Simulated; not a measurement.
# Ru (P6_3/mmc, 2 atoms in the cell): energy less the reference against strain, fitted and tested on a withheld row

System: Ru (P6_3/mmc, 2 atoms in the cell), 2 Ru in the cell. From the study “Ru (P6_3/mmc, 2 atoms in the cell): modes against biaxial strain in the (0001) plane, that of a and b”.

Method: DFT PBEsol, scalar-relativistic, plane waves, PAW; PAW set soft_1. Settings shared by all rows: cutoff 420 eV. The PAW files were made for PBE; the program adapts parts of them to the functional of the run, but their partial waves stay those of PBE, an approximation that was not tested in this session. Only the zone centre was solved, so an instability at another wavevector cannot show here.

Stress is positive in compression; energies are extrapolated to zero smearing, and E0 is that at rest; the edges not held and the atoms are relaxed in each cell; all runs use 18×18×12 k points and Methfessel-Paxton smearing of 0.2 eV.

Results; the value marked ? is withheld:

```csv
strain (%),energy less the reference (meV/atom)
-4,111.9
-3,60.5
-2,25.9
-1,6.2
0,0.0
1,5.8
2,22.3
3,?
4,82.1
```

Choose a law, fit it, and give the withheld energy less the reference (strain = 3 %).

**Law.** Counted from rest, the energy starts with the square of the strain, and a cubic term holds the first anharmonic part. In symbols, E = c2 x² + c3 x³, x in %, with energy less the reference in meV/atom.

**Fit.** Least squares on 7 rows gives c2 = 6.0558 and c3 = -0.23184.

```csv
strain (%),computed,fit,computed − fit
-4,111.9,111.73,0.17
-3,60.5,60.76,-0.26
-2,25.9,26.08,-0.18
-1,6.2,6.29,-0.09
1,5.8,5.82,-0.02
2,22.3,22.37,-0.07
4,82.1,82.06,0.04
```

The cubic term is negative, so stretching costs less than compression of the same size.

**Prediction.** At strain = 3 % the law predicts 48.24 meV/atom. The computed value is 48.1 meV/atom, 0.14 below the prediction. The row lies between fitted rows, so this is an interpolation. The miss is about equal to the rms residual of the fit, 0.14.

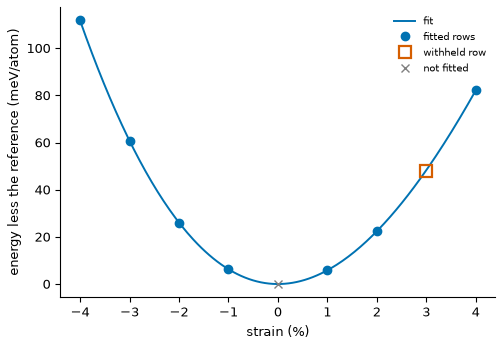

The rows, the fitted law and the withheld row.

Measured cost of this study's runs, whether or not they are used above (PBEsol, Ru, 2 atoms, cutoff 420 eV), all on 4 threads of Intel Xeon at 2.50GHz (Skylake/Cascade Lake), shared host:

| run | k-mesh | runs | wall time |
| --- | --- | --- | --- |
| cell relaxation | 18×18×10 | 1 | 25 s |
| cell relaxation | 18×18×12 | 9 | 21 to 41 s each |
| DFPT phonons | 18×18×12 | 9 | 68 to 87 s each |

[Logs are printed without paths, hosts, clocks, repeated set-up lines and the standing remarks that a program may print on its own settings, such as how far it seeks lower states.]

[Hosts, paths, dates, database ids (printed as entryN), source tags and the programs' standing remarks are cut or masked in the printed files.]
